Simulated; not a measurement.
# Run report: Pb$_{2}$ClO$_{2}$, single-point calculation

Pb$_{2}$ClO$_{2}$ (5 atoms in the cell), computed with DFT PBEsol, scalar-relativistic, plane waves, PAW, no spin polarisation.

The structure derives from an entry of the Crystallography Open Database. Figures and captions count atoms from 1; the log counts them from 0 in places.

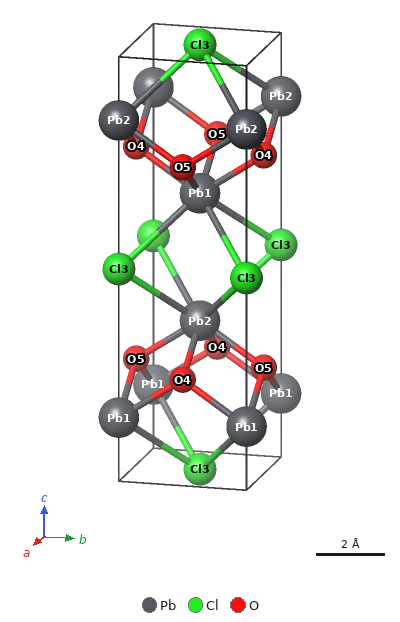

Figure 1. The structure (ball-and-stick view of the cell 2 times as large as that of the calculation, set on its symmetry axes, seen slightly off an axis; atoms are numbered from 1 in the order of the input).

## Results in brief

| quantity | value |
| --- | --- |
| outcome | converged |
| space group (tolerance 0.01 Å) | I4/mmm (139) |
| electrons treated | 47 |
| free energy | −25692.3069 eV |
| Fermi energy | 6.893 eV |
| gap on the k-point mesh | none (metallic) |
| pressure | −3.23 GPa |
| largest force (length of the vector) | 1.073 eV/Å |
| hardware | 2 threads of Arm Neoverse N1, 24 GiB of memory available, shared host |
| wall time | 35 s (CPU time 70 s) |
| peak memory | 0.44 GiB |

Spin–orbit coupling is left out, which matters for Pb. The cell holds an odd number of electrons but the run has no spin polarisation, so it comes out as a metal.

## Input
```yaml
crystal:
  lattice:
    - [0.0, -3.91, 0.0]
    - [3.91, 0.0, 0.0]
    - [-1.955, 1.955, 6.5]
  atoms:
    - { symbol: Pb, position: [0.15, 0.15, 0.3] }
    - { symbol: Pb, position: [0.85, 0.85, 0.7] }
    - { symbol: Cl, position: [0.5, 0.5, 0.0] }
    - { symbol: O, position: [0.75, 0.25, 0.5] }
    - { symbol: O, position: [0.25, 0.75, 0.5] }
basis:
  ecutwfc: 420
  fft_grid_basis: typed
kpoints:
  mp_grid: { grid: [8, 8, 8] }
hamiltonian:
  xc: pbesol
scf:
  occupations: { method: gaussian, width: 0.05 }
output:
  forces: true
  stress: true
  eigenvalues: true
  bader: true
  write_density: true
  volumetric_format: npy
  elf: true
```

Run as:
```bash
dft run input.yaml --threads 2 --pin off --max-ram 4096MiB --backend cpu --events-out ev --progress --plain --runs-dir out
```

## Output
```
Engine: dft, aarch64-unknown-linux-gnu
Pseudopotentials: kind: paw
Pseudopotential: Pb, paw, valence charge 14, recommended cutoff 420 eV (normal), Pb.paw
Pseudopotential: Cl, paw, valence charge 7, recommended cutoff 420 eV (normal), Cl.paw
Pseudopotential: O, paw, valence charge 6, recommended cutoff 420 eV (normal), O.paw
Functional definition: PBEsol
  exchange = pbesol_x
  correlation = pbesol_c
Crystal: 5 atoms, lattice volume = 99.373 Å³
Basis set: ecut = 420 eV, 1929 PW (Γ), exchange–correlation on 54×54×96 points (8 copies of the dense FFT grid, shifted against one another)
Bands: 29, of which v1, the nominal top of the filled ones, is band 24 counted from 1 (23 counted from 0)
Symmetry: 16 space group operations
Space group: I4/mmm (ITA 139), of the structure as read, at distance tolerance 4.6e-5 Å
k-points: 59 of 512
Non-local potential: Pb, projectors of the file, l = 0: 2, l = 1: 2, l = 2: 2, l = 3: 2
Non-local potential: Cl, projectors of the file, l = 0: 2, l = 1: 2, l = 2: 2
Non-local potential: O, projectors of the file, l = 0: 2, l = 1: 2, l = 2: 1
PAW form: soft (Blöchl's): semilocal exchange-correlation on the pseudo side does not see the compensation charge
PAW frozen core: Pb, regenerated for the run's functional, and the local potential with it (the file was generated under x = pbe(κ = 0.804, μ = 0.2195149727645171), c = pbe(β = 0.06672455060314922))
PAW frozen core: Cl, regenerated for the run's functional, and the local potential with it (the file was generated under x = pbe(κ = 0.804, μ = 0.2195149727645171), c = pbe(β = 0.06672455060314922))
PAW frozen core: O, regenerated for the run's functional, and the local potential with it (the file was generated under x = pbe(κ = 0.804, μ = 0.2195149727645171), c = pbe(β = 0.06672455060314922))
PAW one-centre angular grid: Pb, 590 points (default); XC on 64 Gauss nodes
PAW one-centre angular grid: Cl, 110 points (default); XC on 64 Gauss nodes
PAW one-centre angular grid: O, 110 points (default); XC on 64 Gauss nodes
Initial density: superposition of atomic densities (neutral atoms: chi_scale 0, normalization atom), corrected by the library's trained network
Initial wavefunctions: pseudopotential atomic-orbital guess
Functional: x = pbesol(κ = 0.804, μ = 0.12345679012345678), c = pbesol(β = 0.046)
SCF iter   1: F=—  HF=-25692.332317 eV  |F-HF|=—  |Δ(HF+E_count)|=         —  Δρ=1.06e-2  dr2=9.90e-2  ethr=1.77e-3  ⟨swp⟩=6.9  Hψ=7638  notcnv=0
preconditioner: auto → Kerker (q_TF=auto, 2.408 Å⁻¹)  [metal: Δε(μ)=0.041 eV  Ē_g=14.802 eV  σ=0.050 eV  W_gap=0.40  n_scr=24 (ndim 8)  ℏωp=25.5 eV  f_vac=0.008  D(μ)=2.59/eV (n_scr^D=20)]
SCF iter   2: F=—  HF=-25692.311749 eV  |F-HF|=—  |Δ(HF+E_count)|=   2.06e-2  Δρ=4.03e-3  dr2=1.98e-2  ethr=2.11e-4  ⟨swp⟩=2.1  Hψ=2521  notcnv=0  defer=62
SCF iter   3: F=—  HF=-25692.307152 eV  |F-HF|=—  |Δ(HF+E_count)|=   4.60e-3  Δρ=9.61e-4  dr2=2.43e-3  ethr=4.21e-5  ⟨swp⟩=2.0  Hψ=2345  notcnv=0  defer=62
SCF iter   4: F=—  HF=-25692.306906 eV  |F-HF|=—  |Δ(HF+E_count)|=   2.46e-4  Δρ=2.67e-4  dr2=2.07e-4  ethr=5.17e-6  ⟨swp⟩=2.2  Hψ=2008  notcnv=0  defer=62
SCF iter   5: F=—  HF=-25692.306883 eV  |F-HF|=—  |Δ(HF+E_count)|=   2.30e-5  Δρ=1.43e-4  dr2=4.93e-5  ethr=4.40e-7  ⟨swp⟩=2.0  Hψ=2194  notcnv=0  defer=62
SCF iter   6: F=—  HF=-25692.306871 eV  |F-HF|=—  |Δ(HF+E_count)|=   1.24e-5  Δρ=4.79e-5  dr2=5.27e-6  ethr=1.05e-7  ⟨swp⟩=2.1  Hψ=1927  notcnv=0  defer=62
SCF iter   7: F=—  HF=-25692.306871 eV  |F-HF|=—  |Δ(HF+E_count)|=   4.45e-8  Δρ=1.32e-5  dr2=3.13e-7  ethr=1.12e-8  ⟨swp⟩=2.0  Hψ=2314  notcnv=0  defer=62
SCF iter   8: F=-25692.306871 eV  HF=-25692.306871 eV  |F-HF|=6.31e-9  |Δ(HF+E_count)|=   1.54e-7  Δρ=3.36e-6  dr2=1.08e-8  ethr=2.13e-10  ⟨swp⟩=10.0  Hψ=8475  notcnv=0
SCF 1 converged in 8 iterations: F = -25692.306871 eV  dr2 = 1.08e-8
  greatest PAW one-centre occupation: 0.983 electrons in one spin orbital (limit 2), on the Pb atom at site 1 (counted from 0), in its partial waves of l = 2
```

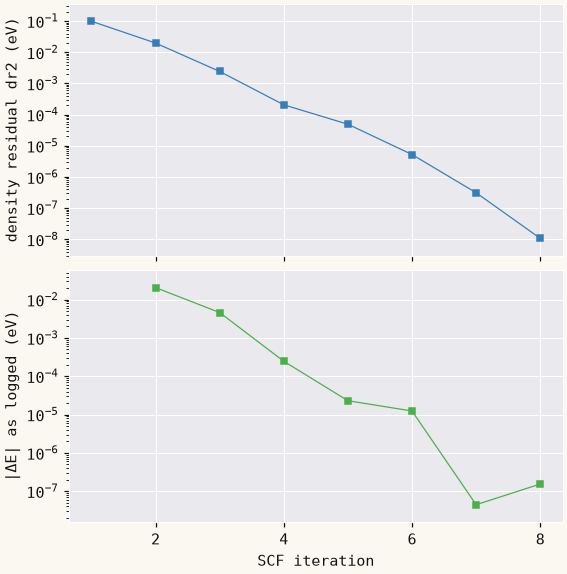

Figure 2. Convergence of the self-consistent field: density residual dr2 and size of the energy change against the SCF iteration. The residual falls at every step.

```
SCF converged after 8 iterations
Free energy (F): -25692.306871 eV
Harris-Foulkes:  -25692.306871 eV  (|F-HF|=6.31e-9)
Internal energy: -25692.303679 eV  (E = F + TS)
E sigma→0 (E₀):  -25692.305275 eV
Entropy (-TS):   -0.003192 eV (-0.638 meV/atom)
Fermi energy:    6.893080 eV
--- Per-component energies (eV) ---
  E_band       = -134.363412
  E_kinetic    = 1081.771964
  E_local      = -3459.609513  (includes V_loc(G=0)·N_el)
  E_nonlocal   = 832.394670
  E_hartree    = 1360.825418
  E_xc         = -686.498241
  E_vxc        = -569.722089  (∫ρ·V_xc dr)
  E_paw        = -21458.831697  (= ΣΔE_a)
  E_vpaw       = -740.851434  (= ΣTr[D̂ρ^β])
  E_aug_tail   = 0.004922  (compensation charges beyond the density's cutoff)
  E_ewald      = -3362.634443
  E_core_change = 0.273241  (= ΣΔE_core)
  E_smearing   = -0.003192  (= −TS)
  E_closure    = -0.000000  (closes the sum)
  Σ components = -25692.306871   (vs F -25692.306871, Δ=0.00e0)
--- Forces (eV/Å), atoms counted from 1 ---
  atom   1  Pb     0.00000000     0.00000000     1.07324096
  atom   2  Pb    -0.00000000     0.00000000    -1.07324096
  atom   3  Cl     0.00000000     0.00000000    -0.00000000
  atom   4  O      0.00000000     0.00000000    -0.00000000
  atom   5  O     -0.00000000     0.00000000     0.00000000
  max |Σ_I F_I| component: 1.67e-16 eV/Å
--- Stress (GPa, compression-positive) ---
       -1.972715      -0.000000      -0.000000
       -0.000000      -1.972715       0.000000
       -0.000000       0.000000      -5.752050
  P = ⅓ Tr σ = -3.2325 GPa (-32.325 kbar)
--- Band table (eV; the first three rows and the last of 59) ---
  k-point 0: bands = ["-10.7502", "-10.0815", "-8.4830", "-8.4419", "-8.4419", "-8.3858", "-8.3505", "-8.3255", "-8.3190", "-8.3190", "-8.2830", "-7.0839", "-7.0017", "-0.6154", "1.8685", "3.5342", "3.5342", "4.9488", "5.1439", "5.1439", "5.6069", "6.1368", "6.1368", "7.4263", "9.8241", "12.5883", "13.2506", "13.2506", "14.3139"]
  k-point 1: bands = ["-10.7491", "-10.0816", "-8.4827", "-8.4441", "-8.4441", "-8.3964", "-8.3393", "-8.3253", "-8.3167", "-8.3167", "-8.2832", "-7.0841", "-7.0072", "-0.5931", "1.8283", "3.5184", "3.5184", "5.0327", "5.1724", "5.1724", "5.6072", "6.1337", "6.1337", "7.3031", "9.9489", "12.5023", "13.1236", "13.1236", "14.4363"]
  k-point 2: bands = ["-10.7463", "-10.0819", "-8.4819", "-8.4491", "-8.4491", "-8.4122", "-8.3248", "-8.3218", "-8.3113", "-8.3113", "-8.2837", "-7.0846", "-7.0206", "-0.5371", "1.7321", "3.4824", "3.4824", "5.2404", "5.2404", "5.2600", "5.6089", "6.1261", "6.1261", "7.0044", "10.2205", "12.3502", "12.8861", "12.8861", "14.4233"]
  k-point 58: bands = ["-10.3831", "-10.3831", "-8.4270", "-8.4044", "-8.3150", "-8.3150", "-8.3105", "-8.3096", "-8.3089", "-8.2712", "-7.4613", "-7.4613", "-6.6576", "-0.5211", "-0.3813", "3.3496", "3.3496", "4.5833", "4.5833", "4.6653", "5.2121", "5.9088", "6.6594", "6.6594", "10.6568", "10.6568", "12.6739", "13.1657", "13.1657"]
--- Bader charges: 5 sites ---
  site symbol  charge [e]  shift [e]
     0     Pb      1.3791     0.0005
     1     Pb      1.3791     0.0005
     2     Cl     -0.6564     0.0000
     3      O     -1.0509     0.0005
     4      O     -1.0509     0.0005
  estimated error of the sums over rays = 2.4e-4 e
```

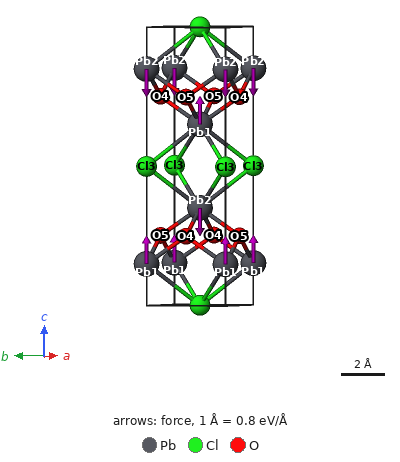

Figure 3. Forces on the atoms as pink arrows (ball-and-stick view of the cell 2 times as large as that of the calculation, set on its symmetry axes, seen at an oblique angle; atoms are numbered from 1 in the order of the input). The largest act on Pb1, Pb2 (1.07 eV/Å). The geometry is not a stationary point of this energy.
